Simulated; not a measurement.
# Which axis? Three views of NiTe

NiTe in the hexagonal space group P6₃/mmc; a = 3.971 Å and c = 5.187 Å. The picture shows the structure after relaxing cell and atoms with PBEsol.

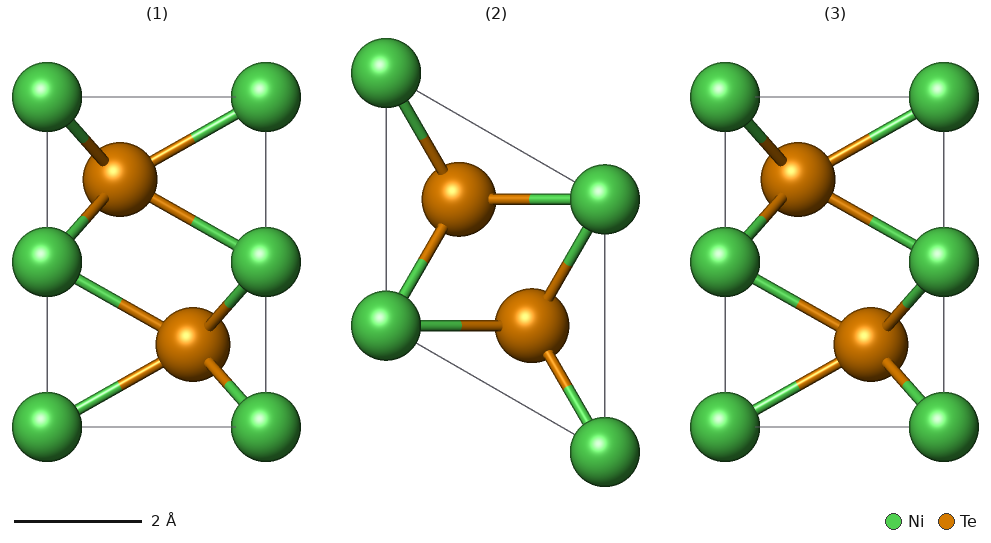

## Questions

1. Which panel looks down c?

## Answers

1. Panel (2). Down c the outline of a hexagonal cell is a rhombus with angles of 60° and 120°, 3.97 Å on a side. The other two show rectangles of 3.44 by 5.19 Å, since a and b make an angle of 120° and so one of them is seen foreshortened.

Atoms that lie behind one another merge in such a view: the 14 balls drawn show at 8 places down a, 8 places down b and 6 places down c.

Run time: 2.9 min on 4 threads of Arm Neoverse V1, shared host (cell relaxation, PBEsol, spin-orbit, NiTe, 4 atoms, k-mesh 12×12×8, cutoff 420 eV).
